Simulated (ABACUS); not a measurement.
# YSb: band-structure run (part 1 of 2)

The run: band-structure run of YSb (2 atoms in the cell). Method and program: Kohn-Sham DFT of a periodic cell, r2SCAN, SG15 ONCV 1.2 PBE, no spin polarisation (ABACUS 3.10.1).

The structure derives from an entry of the Crystallography Open Database. It belongs to a series of runs on one base structure; here: bands on the converged density.

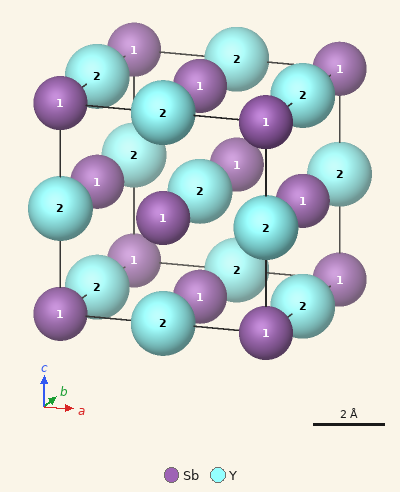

Figure 1. The structure as given in the input (spheres-only view of the cell 4 times as large as that of the calculation, set on its symmetry axes, seen slightly off an axis; atoms are numbered from 1 in the order of the input). An atom can appear more than once, as a periodic image.

Input file:
```
INPUT_PARAMETERS
suffix              YSb
calculation         nscf
basis_type          pw
pseudo_dir          ./
symmetry            -1
dft_functional      MGGA_X_R2SCAN+MGGA_C_R2SCAN
ecutwfc             94.0
pseudo_rcut         7
nspin               1
nbands              23
ks_solver           dav
smearing_method     fd
smearing_sigma      0.00367493
scf_thr             1e-08
scf_nmax            100
mixing_type         broyden
mixing_beta         0.7
mixing_tau          1
init_chg            file
pw_diag_thr         1e-07
out_band            1
kpar                4
```

File STRU:
```
ATOMIC_SPECIES
Sb 121.7600 Sb_ONCV_PBE-1.2.upf
Y 88.9058 Y_ONCV_PBE-1.2.upf

LATTICE_CONSTANT
1.8897261246

LATTICE_VECTORS
4.3769909800 0.0000000000 0.0000000000
2.1884954900 3.7905853808 0.0000000000
2.1884954900 1.2635284603 3.5737981699

ATOMIC_POSITIONS
Direct

Sb
0.0
1
0.0000000000 0.0000000000 0.0000000000 1 1 1

Y
0.0
1
0.5000000000 0.5000000000 0.5000000000 1 1 1
```

File KPT:
```
K_POINTS
12
Line
0.00000000 0.00000000 0.00000000 10 // G
0.50000000 0.00000000 0.50000000 10 // X
0.50000000 0.25000000 0.75000000 10 // W
0.37500000 0.37500000 0.75000000 10 // K
0.00000000 0.00000000 0.00000000 10 // G
0.50000000 0.50000000 0.50000000 10 // L
0.62500000 0.25000000 0.62500000 10 // U
0.50000000 0.25000000 0.75000000 10 // W
0.50000000 0.50000000 0.50000000 10 // L
0.37500000 0.37500000 0.75000000 1 // K
0.62500000 0.25000000 0.62500000 10 // U
0.50000000 0.00000000 0.50000000 1 // X
```

Run as:
```bash
OMP_NUM_THREADS=1 mpirun -np 4 abacus > log
```

Log:
```
ABACUS v3.10.1

               Atomic-orbital Based Ab-initio Computation at UStc

 ------------------------------------------------------------------------------------

 READING GENERAL INFORMATION
                           global_out_dir = OUT.YSb/
                           global_in_card = INPUT
                               pseudo_dir = ./
                              orbital_dir =
                                    DSIZE = 4
                                    GSIZE = 1

 READING UNITCELL INFORMATION
                                    ntype = 2
                  lattice constant (Bohr) = 1.88973
              lattice constant (Angstrom) = 1

 READING ATOM TYPE 1
                               atom label = Sb
                      L=0, number of zeta = 1
                      L=1, number of zeta = 1
                      L=2, number of zeta = 1
             number of atom for this type = 1

 READING ATOM TYPE 2
                               atom label = Y
                      L=0, number of zeta = 1
                      L=1, number of zeta = 1
                      L=2, number of zeta = 1
             number of atom for this type = 1

                        TOTAL ATOM NUMBER = 2
DIRECT COORDINATES
    atom                   x                   y                   z     mag                  vx                  vy                  vz
taud_Sb1            0.0000000000        0.0000000000        0.0000000000  0.0000        0.0000000000        0.0000000000        0.0000000000
taud_Y1            0.5000000000        0.5000000000        0.5000000000  0.0000        0.0000000000        0.0000000000        0.0000000000

                          Volume (Bohr^3) = 400.137
                             Volume (A^3) = 59.2941

 Lattice vectors: (Cartesian coordinate: in unit of a_0)
             +4.37699                  +0                  +0
              +2.1885            +3.79059                  +0
              +2.1885            +1.26353             +3.5738
 Reciprocal vectors: (Cartesian coordinate: in unit of 2 pi/a_0)
            +0.228467           -0.131906          -0.0932714
                   -0           +0.263811          -0.0932714
                   +0                  -0           +0.279814
 The esolver type has been set to : ksdft_pw

                PAO radial cut off (Bohr) = 7

 Read in pseudopotential file is Sb_ONCV_PBE-1.2.upf
                     pseudopotential type = NC
          exchange-correlation functional = PBE
                 nonlocal core correction = 0
                        valence electrons = 15
                                     lmax = 2
                           number of zeta = 0
                     number of projectors = 6
                           L of projector = 0
                           L of projector = 0
                           L of projector = 1
                           L of projector = 1
                           L of projector = 2
                           L of projector = 2
 XC functional updated to : MGGA_X_R2SCAN+MGGA_C_R2SCAN
          exchange-correlation functional = MGGA_X_R2SCAN+MGGA_C_R2SCAN
                PAO radial cut off (Bohr) = 7

 Read in pseudopotential file is Y_ONCV_PBE-1.2.upf
                     pseudopotential type = NC
          exchange-correlation functional = PBE
                 nonlocal core correction = 0
                        valence electrons = 11
                                     lmax = 2
                           number of zeta = 0
                     number of projectors = 6
                           L of projector = 0
                           L of projector = 0
                           L of projector = 1
                           L of projector = 1
                           L of projector = 2
                           L of projector = 2
 XC functional updated to : MGGA_X_R2SCAN+MGGA_C_R2SCAN
          exchange-correlation functional = MGGA_X_R2SCAN+MGGA_C_R2SCAN
     initial pseudo atomic orbital number = 0

 SETUP THE ELECTRONS NUMBER
            electron number of element Sb = 15
      total electron number of element Sb = 15
             electron number of element Y = 11
       total electron number of element Y = 11
            AUTOSET number of electrons:  = 26
                           occupied bands = 13
                                   NBANDS = 23
                                   NLOCAL = 18

%%%%%%%%%%%%%%%%%%%%%%%%%%%%%%%%%%%%%%%%%%%%%%%%%%%%%%%%%%%%%%%%%%%%%%%%%%%%%%%%%%%%%%%%%%%%%%%%%%%%%%%%%%
 Warning: the number of valence electrons in pseudopotential > 5 for Sb: [Kr] 4d10 5s2 5p3
 Warning: the number of valence electrons in pseudopotential > 3 for Y: [Kr] 4d1 5s2
 Pseudopotentials with additional electrons can yield (more) accurate outcomes, but may be less efficient.
 If you're confident that your chosen pseudopotential is appropriate, you can safely ignore this warning.
%%%%%%%%%%%%%%%%%%%%%%%%%%%%%%%%%%%%%%%%%%%%%%%%%%%%%%%%%%%%%%%%%%%%%%%%%%%%%%%%%%%%%%%%%%%%%%%%%%%%%%%%%%

 SETUP THE PLANE WAVE BASIS
 energy cutoff for charge/potential (unit:Ry) = 376
            fft grid for charge/potential = [ 54, 54, 54 ]
                        fft grid division = [ 1, 1, 1 ]
        big fft grid for charge/potential = [ 54, 54, 54 ]
                                     nbxx = 157464
                                     nrxx = 157464

 SETUP PLANE WAVES FOR CHARGE/POTENTIAL
                    number of plane waves = 49229
                         number of sticks = 1777

 PARALLEL PW FOR CHARGE/POTENTIAL
     PROC   COLUMNS(POT)             PW
        1           1777          49229
 --------------- sum -------------------
        1           1777          49229
                            number of |g| = 437
                                  max |g| = 33.9283
                                  min |g| = 0

----------- Double Check Mixing Parameters Begin ------------
mixing_type: broyden
mixing_beta: 0.7
mixing_gg0: 1
mixing_gg0_min: 0.1
mixing_ndim: 8
----------- Double Check Mixing Parameters End ------------

 SETUP K-POINTS
                                    nspin = 1
                                   nkstot = 102
K-POINTS DIRECT COORDINATES
 KPOINTS    DIRECT_X    DIRECT_Y    DIRECT_Z  WEIGHT
       1  0.00000000  0.00000000  0.00000000  1.0000
       2  0.05000000  0.00000000  0.05000000  1.0000
       3  0.10000000  0.00000000  0.10000000  1.0000
       4  0.15000000  0.00000000  0.15000000  1.0000
       5  0.20000000  0.00000000  0.20000000  1.0000
       6  0.25000000  0.00000000  0.25000000  1.0000
       7  0.30000000  0.00000000  0.30000000  1.0000
       8  0.35000000  0.00000000  0.35000000  1.0000
       9  0.40000000  0.00000000  0.40000000  1.0000
      10  0.45000000  0.00000000  0.45000000  1.0000
      11  0.50000000  0.00000000  0.50000000  1.0000
      12  0.50000000  0.02500000  0.52500000  1.0000
      13  0.50000000  0.05000000  0.55000000  1.0000
      14  0.50000000  0.07500000  0.57500000  1.0000
      15  0.50000000  0.10000000  0.60000000  1.0000
      16  0.50000000  0.12500000  0.62500000  1.0000
      17  0.50000000  0.15000000  0.65000000  1.0000
      18  0.50000000  0.17500000  0.67500000  1.0000
      19  0.50000000  0.20000000  0.70000000  1.0000
      20  0.50000000  0.22500000  0.72500000  1.0000
      21  0.50000000  0.25000000  0.75000000  1.0000
      22  0.48750000  0.26250000  0.75000000  1.0000
      23  0.47500000  0.27500000  0.75000000  1.0000
      24  0.46250000  0.28750000  0.75000000  1.0000
      25  0.45000000  0.30000000  0.75000000  1.0000
      26  0.43750000  0.31250000  0.75000000  1.0000
      27  0.42500000  0.32500000  0.75000000  1.0000
      28  0.41250000  0.33750000  0.75000000  1.0000
      29  0.40000000  0.35000000  0.75000000  1.0000
      30  0.38750000  0.36250000  0.75000000  1.0000
[... 72 further k points ...]

           k-point number in this process = 26
       minimum distributed K point number = 25

[... K-POINTS CARTESIAN COORDINATES: 26 rows ...]

[... K-POINTS DIRECT COORDINATES: 26 rows ...]

 SETUP PLANE WAVES FOR WAVE FUNCTIONS
     energy cutoff for wavefunc (unit:Ry) = 94
              fft grid for wave functions = [ 54, 54, 54 ]
                    number of plane waves = 7391
                         number of sticks = 499

 PARALLEL PW FOR WAVE FUNCTIONS
     PROC   COLUMNS(POT)             PW
        1            499           7391
 --------------- sum -------------------
        1            499           7391

 SETUP NONLOCAL PSEUDOPOTENTIALS IN PLANE WAVE BASIS
 Sb non-local projectors:
 projector 1 L=0
 projector 2 L=0
 projector 3 L=1
 projector 4 L=1
 projector 5 L=2
 projector 6 L=2
 Y non-local projectors:
 projector 1 L=0
 projector 2 L=0
 projector 3 L=1
 projector 4 L=1
 projector 5 L=2
 projector 6 L=2
      TOTAL NUMBER OF NONLOCAL PROJECTORS = 36

 Init Non-Local PseudoPotential table :
 Init Non-Local-Pseudopotential done.

                                     npwx = 6183

 -------------------------------------------
 NONSELF-CONSISTENT
 -------------------------------------------
                                 init_chg = file
 try to read charge from file
 Read in the charge density: OUT.YSb//YSb-CHARGE-DENSITY.restart
 try to read kinetic energy density from file
 Read in the kinetic energy density: OUT.YSb//YSb-TAU-DENSITY.restart

 PW ALGORITHM --------------- ION=   1  ELEC=   1--------------------------------
```
